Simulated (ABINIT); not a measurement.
Related calculations, starting from InP (F-43m).

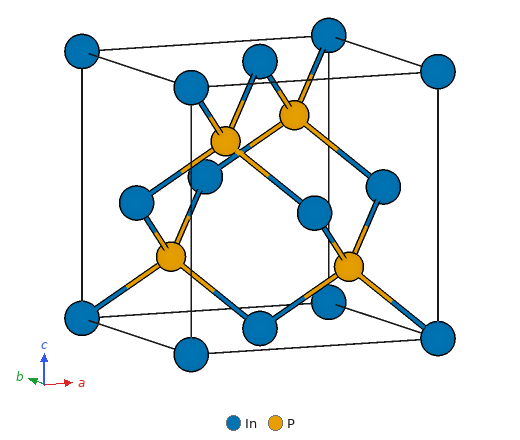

The structure (indium blue, phosphorus orange). Bonds to atoms that aren't drawn are left out. Some periodic images of atoms are drawn too.

The database entry behind the starting cell differs from later determinations by our own check (0.1 to 0.3 % short, probably kX units), so it need not match the best structure at ambient conditions.

The structure is cubic, space group F-43m (No. 216). Conventional cell: a = 5.861 Å, b = 5.861 Å, c = 5.861 Å, α = 90.00°, β = 90.00°, γ = 90.00°. Nearest to In lie 4 P at 2.54 Å. Nearest to P lie 4 In at 2.54 Å. Farther neighbours are not listed.

```
In P
1.0
     0.00000    2.93050    2.93050
     2.93050    0.00000    2.93050
     2.93050    2.93050    0.00000
In P
1 1
Direct
  0.00000 0.00000 0.00000
  0.25000 0.25000 0.25000
```

The cell and positions come from the Crystallography Open Database and are kept as given unless a step says otherwise.

Binding of the lowest exciton below the direct gap on several meshes. The term is the screened Coulomb energy of one cell of the mesh. Program: ABINIT 10.8.3.

| run | mesh cell's Coulomb term (eV) | binding (eV) |
| --- | --- | --- |
| 12×12×12 | 0.08189 | 0.082 |
| 8×8×8 | 0.1228 | 0.122 |
| 6×6×6 | 0.1638 | 0.160 |
| 4×4×4 | 0.2457 | 0.226 |

**Question.** Fit the values against the mesh cell's Coulomb term by a straight line and predict the withheld run, 10×10×10 (mesh cell's Coulomb term = 0.09826). How good is the prediction?

Least squares: the means are x = 0.1535 and y = 0.148 eV; Σ(x − x̄)(y − ȳ) = 0.01285 and Σ(x − x̄)² = 0.01467, so the slope is 0.8759.

binding: 0.013 +0.8759 x eV, with an r.m.s. residual of 0.003 eV. It predicts 0.099 eV; the run gave 0.098 eV, a miss of −0.001 eV, 1 % of the range of the series. The prediction is good.

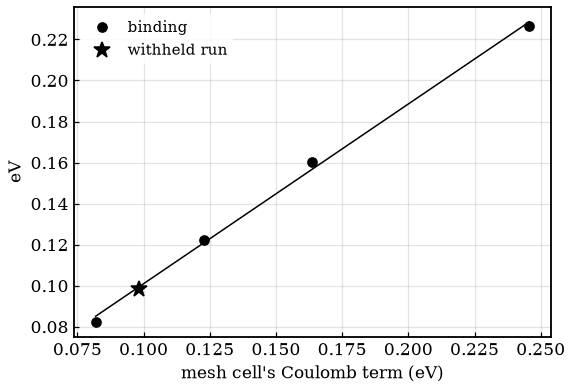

The fit and the withheld run.

The binding follows the mesh's own term while the mesh is too coarse to resolve the exciton, and levels off only beyond that, so no converged binding can be read from this line.

Limits: not at the basis limit; no spin-orbit coupling; coarse k mesh.

Wall times in the study that this comes from, which may hold more runs than are used here (ABINIT, PBE, InP, 2 atoms, cutoff 33 Ha), all on 4 MPI ranks of Arm Neoverse V2, shared host:

| run | k-mesh | bands | empty bands | screening cutoff | wall time |
| --- | --- | --- | --- | --- | --- |
| SCF | 6×6×6 | – | – | – | 11 s |
| states at fixed density | 4×4×4 | 135 | – | – | 44 s |
| BSE | 4×4×4 | 14 | 1 | 3 Ha | 2.6 s |
| states at fixed density | 6×6×6 | 25 | – | – | 6.8 s |
| BSE | 6×6×6 | 14 | 1 | 3 Ha | 6.7 s |
| states at fixed density | 8×8×8 | 25 | – | – | 12 s |
| BSE | 8×8×8 | 14 | 1 | 3 Ha | 32 s |
| states at fixed density | 10×10×10 | 25 | – | – | 16 s |
| BSE | 10×10×10 | 14 | 1 | 3 Ha | 2.5 min |
| states at fixed density | 12×12×12 | 25 | – | – | 24 s |
| BSE | 12×12×12 | 14 | 1 | 3 Ha | 11 min |

Each time is that of one step. Some steps read the files of earlier runs, which need not all be listed here.

[Paths, hosts, dates, memory and timing lines, banners, echoed tables and standing remarks are left out of the program output.]

[Logs are printed without paths, hosts, clocks, repeated set-up lines and the standing remarks that a program may print on its own settings, such as how far it seeks lower states.]

[Runs of the session that timed out or met a known fault of the program may be left out.]

[Hosts, paths, dates, database ids (printed as entryN), source tags and the programs' standing remarks are cut or masked in the printed files.]

[G0W0 gaps are taken among the corrected bands and points alone; a level outside them can change the order at an edge.]

[Where the unnamed code stands beside ABINIT at settings called matched, ABINIT's density can come from a denser mesh and the files from another edition; pairs whose starting gaps differed by over 0.03 eV were left out, so agreement reads better than it is.]
